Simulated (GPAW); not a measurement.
# What local fields do to AlN

AlN (space group F4̄3m, No. 216); a = 4.368 Å. The run used LDA in GPAW, with local fields in the random-phase approximation (RPA), on a mesh of 28 × 28 × 28 k-points, with Lorentzian lines of 0.20 eV full width, widened afterwards by a Gaussian of 0.21 eV to dampen the ripples of the k-mesh.

The dashed curve comes from the same bands and matrix elements, but takes the inner field as uniform.

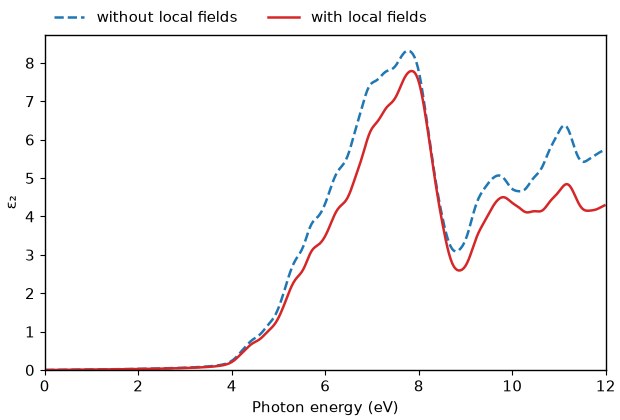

Local fields take the electrons' dielectric constant ε∞ from 4.83 to 4.42, a change of −8.5 %. Over the range shown they shrink the area under ε₂ by 15 %. The tallest peak of ε₂ stays near 7.8 eV while its height goes from 8.32 to 7.79.

Weak waves in the curves can still stem from the k-mesh. Excitons are missing, so measured absorption is stronger near its onset. The smallest gap of all, 3.16 eV on the mesh, is indirect; the weak absorption that sets in there needs phonons and is missing here. LDA as a rule gives too small gaps, so direct absorption probably starts at a higher energy in the real crystal. AlN normally takes another structure (P6₃mc).

Values given without a source come from calculations.

Measured cost of this study's runs, whether or not they are used above (GPAW, LDA, AlN, 2 atoms, cutoff 450 eV), all on 1 thread of Intel Xeon Platinum 8375C at 2.90GHz (Ice Lake), shared host:

| run | k-mesh | local-field cutoff | wall time |
| --- | --- | --- | --- |
| SCF | 9×9×9 | – | 3.1 s |
| states at fixed density | 28×28×28 | – | 58 s |
| dielectric function | 28×28×28 | 100 eV | 12 s |

Each time is that of one step. Some steps read the files of earlier runs, which need not all be listed here.
